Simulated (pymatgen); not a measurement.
# X-ray and neutron powder patterns of BaCd₂As₂

BaCd₂As₂, trigonal, space group P3̄m1 (No. 164), a = 4.560 Å and c = 7.756 Å (computed by DFT). The two patterns below are simulations from the same structure, for Cu Kα₁ radiation (1.5406 Å) and neutrons of 1.5402 Å (without magnetic scattering). The axis d doesn’t depend on the wavelength, so lines of the same planes stand at the same place.

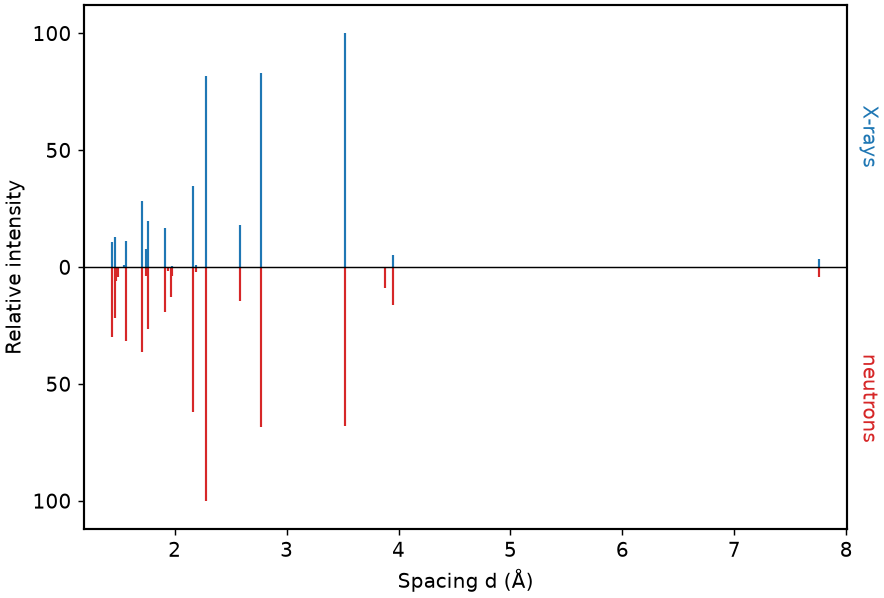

In the range that both cover, (101) (d = 3.519 Å) is the strongest line with X-rays and (110) (d = 2.280 Å) with neutrons. (103) goes from 35 % with X-rays to 62 % with neutrons. (101) goes from 100 % with X-rays to 68 % with neutrons. X-rays scatter from electrons, so Ba with 56 of them outweighs As with 33, and the atoms' scattering falls off towards small d. Neutrons scatter from nuclei, without such a fall-off, and with scattering lengths that have nothing to do with the number of electrons: 5.1 fm for Ba, 4.9 fm for Cd and 6.6 fm for As. The X-ray pattern was computed with B factors of 0.6 to 0.8 Å², the neutron pattern with B factors of 1.0 to 1.2 Å². Both patterns are scaled to their strongest line in the range shown; lines under about 0.5 % are missing.

Run times and hardware (pymatgen, BaCd2As2), all on 1 thread of Arm Neoverse V1, shared host:

| run | wall time |
| --- | --- |
| X-ray powder pattern | 1.5 s |
| neutron powder pattern | 1.5 s |
